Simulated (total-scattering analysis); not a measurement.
# Heating the rutile-type solid solution (Sn₀.₄₂,Ti₀.₃₈,Ge₀.₂₀)O₂: what happens to the pair distribution function

576 atoms of the rutile-type solid solution (Sn₀.₄₂,Ti₀.₃₈,Ge₀.₂₀)O₂ were heated step by step at zero pressure. The method: classical molecular dynamics, Morse and Coulomb pair potential with partial charges (Pedone, Malavasi, Menziani, Cormack and Segre, J. Phys. Chem. B 110, 11780 (2006)). On the left stands the X-ray G(r) at three temperatures, each an average over 5.2 ps, on the right the mean square displacement along one direction. The run at 2950 K is left out, neither a sound crystal nor a full liquid.

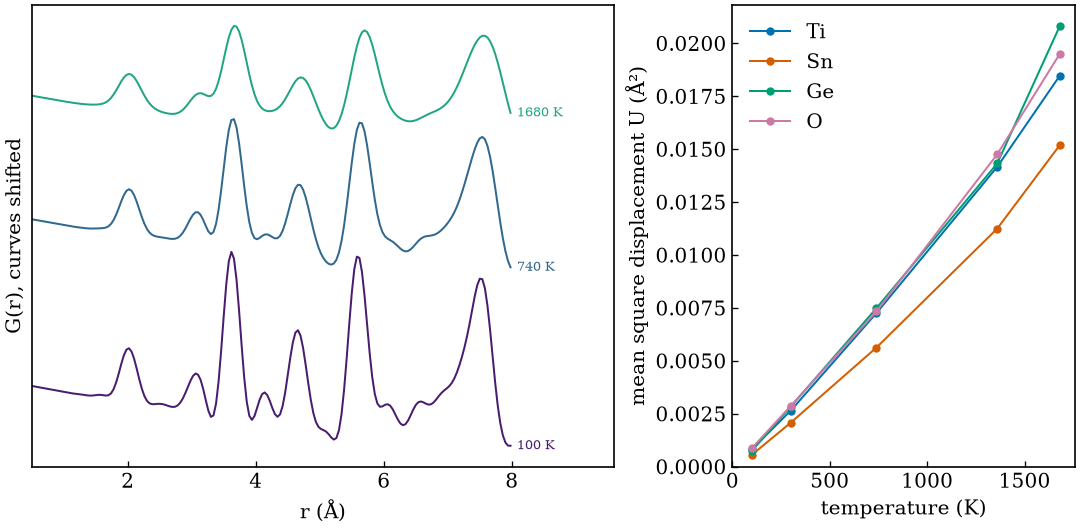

The peaks of G(r) are the distances between atoms; small ripples between them can come from the limited range of Q. Heating makes them wider and lower, since every atom swings further: U of O grows from 0.0029 Å² at 300 K to 0.019 Å² at 1680 K. Over that range T rises 5.6-fold and U between 6.8-fold (O) and 7.3-fold (Ge), more than in proportion, since the vibrations aren't quite harmonic. The motion is classical, so U goes to zero with the temperature; real atoms keep their zero-point motion. None of the runs shown melted in its few picoseconds. A small perfect crystal without a surface can be heated well beyond its melting point before it melts.

Values given without a source come from calculations.

The run (LAMMPS, dynamics of 58032 steps in all, Ti73Sn80Ge39O384, 576 atoms) took 5.2 min on 1 thread of Intel Xeon Platinum 8375C at 2.90GHz (Ice Lake), shared host.
